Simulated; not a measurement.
## NiO: 6 runs along one coordinate

System: NiO (R-3m, 2 atoms in the cell).
Method: DFT, LDA, all-electron PAW with datasets made for the crystal, scalar-relativistic, spin-polarised.

The 6 runs differ only in the geometry, by a strain of the cell at fixed fractional positions. Against run 4, the strain is εxx = −0.01 η, εxy = η, εxz = η, εyy = −0.01 η, εyz = η and εzz = −0.01 η. The structure derives from an entry of the Crystallography Open Database.

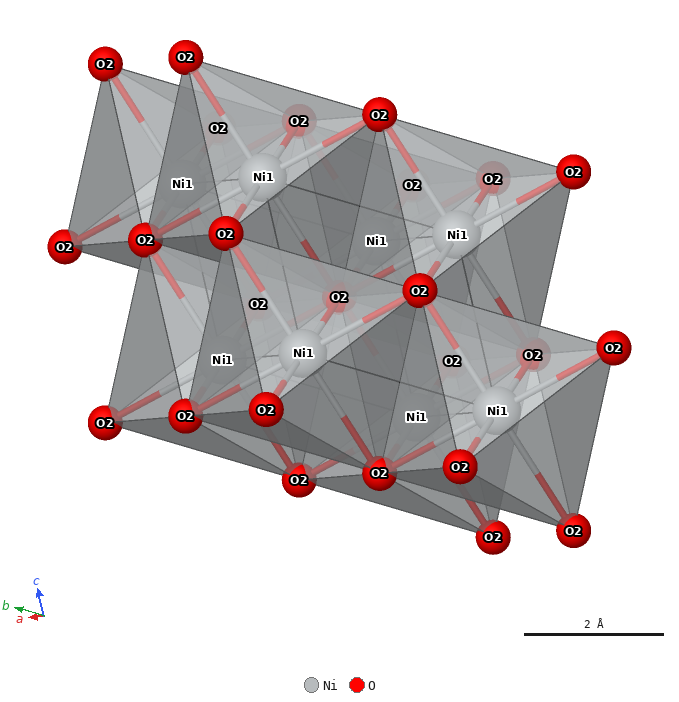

Figure 1. The structure of run 4 (polyhedral view of the reduced cell, seen at an oblique angle; polyhedra are completed across the faces of the cell; atoms are numbered from 1 in the order of the input). An atom can appear more than once, as a periodic image.

## Input of run 4
```yaml
crystal:
  lattice:
    - [0.0209131, 2.10176655, 2.10176655]
    - [2.10176655, 0.0209131, 2.10176655]
    - [2.10176655, 2.10176655, 0.0209131]
  atoms:
    - { symbol: Ni, position: [0.0, 0.0, 0.0], spin: 1.5 }
    - { symbol: O, position: [0.5, 0.5, 0.5] }
magnetization:
  spin_polarized: true
kpoints:
  mp_grid: { grid: [17, 17, 17] }
scf:
  occupations: { method: fermi_dirac, width: 0.03 }
hamiltonian:
  xc: lda
  pseudopotentials: { kind: all_electron, datasets: crystal }
output:
  forces: true
  stress: true
  eigenvalues: true
  efg: { contact_densities: true }
```

Command:
```bash
dft run input.yaml --threads 1 --pin off --max-ram 3072MiB --backend cpu --events-out ev --progress --plain --runs-dir out
```

Lattice vectors (Å) and fractional positions of run 4:
```
   0.020913    2.101767    2.101767
   2.101767    0.020913    2.101767
   2.101767    2.101767    0.020913
Ni  0.000000  0.000000  0.000000
O   0.500000  0.500000  0.500000
```

Run 5 differs from it as follows:
```diff
-    - [0.0209131, 2.10176655, 2.10176655]
-    - [2.10176655, 0.0209131, 2.10176655]
-    - [2.10176655, 2.10176655, 0.0209131]
+    - [0.0418262, 2.1122231, 2.1122231]
+    - [2.1122231, 0.0418262, 2.1122231]
+    - [2.1122231, 2.1122231, 0.0418262]
```

## Results, with one run withheld

```csv
run,strain parameter η (%),"free energy per atom, from the lowest run given (meV)",pressure (GPa)
1,−1.9901,2.48,−21.12
2,−1.4926,0.93,−21.11
3,−0.9951,0.00,−21.11
4,0.0000,0.00,−21.11
5,0.4975,?,?
6,0.9951,2.42,−21.13
```

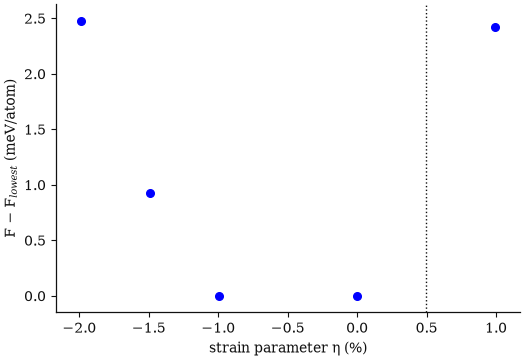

Figure 2. Free energy per atom of the runs given; the dotted line marks run 5.

What should run 5 give?

A cubic polynomial in the coordinate, fitted to the 5 runs given, misses them by under 0.01 meV per atom. With x = η + 0.6965, it reads F = −0.25664 − 0.49333 x + 1.2425 x² − 0.0091417 x³ (meV per atom). At run 5 it gives 0.91 meV per atom, and the run itself gives 0.91. The fit has its minimum at η = −0.4975 %.

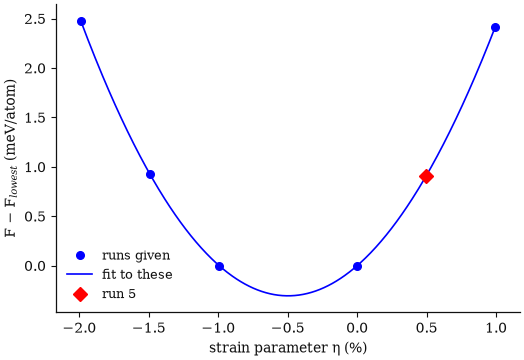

Figure 3. The fit and the withheld run.

## Output, shortened to warnings, some set-up lines, iterations and results (run 5)
```
Basis set: ecut = 420 eV, 339 PW (Γ)
Symmetry: 12 space group operations
k-points: 489 of 4913
Initial density: read from a saved state, or passed on in memory by an earlier SCF of this step, an earlier step, the calling program or the single point that the run made first
[...]
SCF iter   1: F=—  HF=-43351.276527 eV  |F-HF|=—  |Δ(HF+E_count)|=         —  Δρ=4.36e-3 (↑4.36e-3 ↓4.26e-3)  dr2=2.98e-3  dr2_m=9.38e-7  M=0.041 μB ∫|m|=0.042 μB  β_m=0.30  …
SCF iter   2: F=—  HF=-43351.260336 eV  |F-HF|=—  |Δ(HF+E_count)|=   1.62e-2  Δρ=5.21e-3 (↑5.21e-3 ↓5.20e-3)  dr2=9.70e-3  dr2_m=4.53e-7  M=0.042 μB ∫|m|=0.042 μB  β_m=0.53  …
SCF iter   3: F=—  HF=-43351.272121 eV  |F-HF|=—  |Δ(HF+E_count)|=   1.18e-2  Δρ=1.22e-2 (↑1.20e-2 ↓1.22e-2)  dr2=9.88e-2  dr2_m=4.00e-6  M=0.041 μB ∫|m|=0.041 μB  β_m=0.34  …
SCF iter   4: F=—  HF=-43351.252981 eV  |F-HF|=—  |Δ(HF+E_count)|=   1.91e-2  Δρ=2.13e-3 (↑2.08e-3 ↓2.13e-3)  dr2=2.49e-3  dr2_m=3.92e-7  M=0.042 μB ∫|m|=0.042 μB  β_m=0.36  …
SCF iter   5: F=—  HF=-43351.253246 eV  |F-HF|=—  |Δ(HF+E_count)|=   2.65e-4  Δρ=4.11e-4 (↑4.11e-4 ↓3.65e-4)  dr2=8.47e-5  dr2_m=1.17e-7  M=0.042 μB ∫|m|=0.042 μB  β_m=0.36  …
[... 12 lines ...]
SCF iter  18: F=-43351.253210 eV  HF=-43351.253210 eV  |F-HF|=9.31e-10  |Δ(HF+E_count)|=   7.66e-8  Δρ=6.49e-6 (↑3.77e-6 ↓6.49e-6)  dr2=9.89e-10  dr2_m=4.36e-9  M=0.085 μB …
SCF iter  19: F=-43351.253210 eV  HF=-43351.253210 eV  |F-HF|=1.99e-9  |Δ(HF+E_count)|=   4.50e-9  Δρ=5.42e-6 (↑5.42e-6 ↓4.95e-6)  dr2=3.35e-9  dr2_m=3.66e-9  M=0.091 μB …
SCF iter  20: F=-43351.253211 eV  HF=-43351.253211 eV  |F-HF|=3.93e-10  |Δ(HF+E_count)|=   3.48e-8  Δρ=2.33e-6 (↑2.33e-6 ↓1.18e-6)  dr2=4.70e-10  dr2_m=4.55e-10  M=0.089 μB …
SCF iter  21: F=-43351.253211 eV  HF=-43351.253211 eV  |F-HF|=2.18e-11  |Δ(HF+E_count)|=   5.38e-9  Δρ=2.20e-7 (↑2.20e-7 ↓2.05e-7)  dr2=1.35e-11  dr2_m=2.56e-12  M=0.088 μB …
SCF 1 converged in 21 iterations: F = -43351.253212 eV  dr2 = 1.35e-11
SCF converged after 21 iterations
Magnetization: 0.0883 μB (12.0442 up, 11.9558 down)
Absolute magnetization: 0.0886 μB (∫|ρ↑−ρ↓|)
Spin contamination: 0.0045 ħ² per cell (⟨S²⟩ above its minimum at these occupations)
Per-site moments (μB) at R_I (Å): [(0.07185893342564628, 0.8627516372246046), (0.013395705753299054, 0.8627516372246046)]
Free energy (F): -43351.253212 eV
Harris-Foulkes:  -43351.253212 eV  (|F-HF|=2.18e-11)
Internal energy: -43351.247148 eV  (E = F + TS)
E sigma→0 (E₀):  -43351.250180 eV
Entropy (-TS):   -0.006064 eV (-3.032 meV/atom)
Past the cutoff: the bands carry plane waves up to 1.75 times it, of which those up to 1.5 times it add -0.000203 eV an atom, each by itself; the spheres take 0.000213 eV an atom off the energy for waves past 1.75 times it
By the cutoff:   a pressure is off by up to 0.008 GPa (1.2 times the spheres' own share and the shells' term, over an atom's volume, and 0.004 GPa: a bound that held against runs at twice the plane waves)
Past the cutoffs: a stress includes -0.0004 GPa for waves and charges beyond them, in addition to the slope of what the spheres take
In the spheres:  the bands' charges fall short by 5.3e-7 e at most (sound up to 1e-3)
Fermi energy:    13.944019 eV
--- Per-component energies (eV) ---
  E_band       = -327.120547
  E_kinetic    = 334.042123
  E_local      = -2653.924849  (includes V_loc(G=0)·N_el)
  E_nonlocal   = -552.226664
  E_hartree    = 1331.561470
  E_xc         = -109.059100
  E_vxc        = -142.634647  (∫ρ·V_xc dr)
  E_paw        = -44335.546585  (= ΣΔE_a)
  E_vpaw       = -5856.110330  (= ΣTr[D̂ρ^β])
  E_ewald      = -3246.704677
  E_smearing   = -0.006064  (= −TS)
  E_closure    = 5880.611136  (closes the sum)
  Σ components = -43351.253212   (vs F -43351.253212, Δ=0.00e0)
  The terms above E_closure are by the made datasets' own strengths, without shells solved beside the bands.
--- Forces (eV/Å), atoms counted from 1 ---
  atom   1  Ni    -0.00000000    -0.00000000    -0.00000000
  atom   2  O      0.00000000    -0.00000000     0.00000000
  max |Σ_I F_I| component: 2.52e-29 eV/Å
--- Stress (GPa, compression-positive) ---
      -21.117815      -0.925985      -0.925985
       -0.925985     -21.117815      -0.925985
       -0.925985      -0.925985     -21.117815
  P = ⅓ Tr σ = -21.1178 GPa (-211.178 kbar)
--- PAW observables at the nuclei: V_zz in 10²¹ V/m², potentials from the cell's mean, atoms counted from 1 ---
  atom   1  Ni V_zz =    +0.405812   η = 0.0000   by run symmetry: allowed
            electrostatic potential = -3568.797869 V   contact ρ = 129746.825473 e/Å³   contact ρ_s (e/Å³): all electrons -0.005882, valence +0.267245
  atom   2  O  V_zz =    +0.723480   η = 0.0000   by run symmetry: allowed
[...]
```

Time and hardware: 6 timed runs behind this (inputs of 2 atoms) took 3.7 to 6.7 min of wall time each (median 5 min), on one thread of Arm Neoverse V2. The hosts were shared, and the program was a development build.
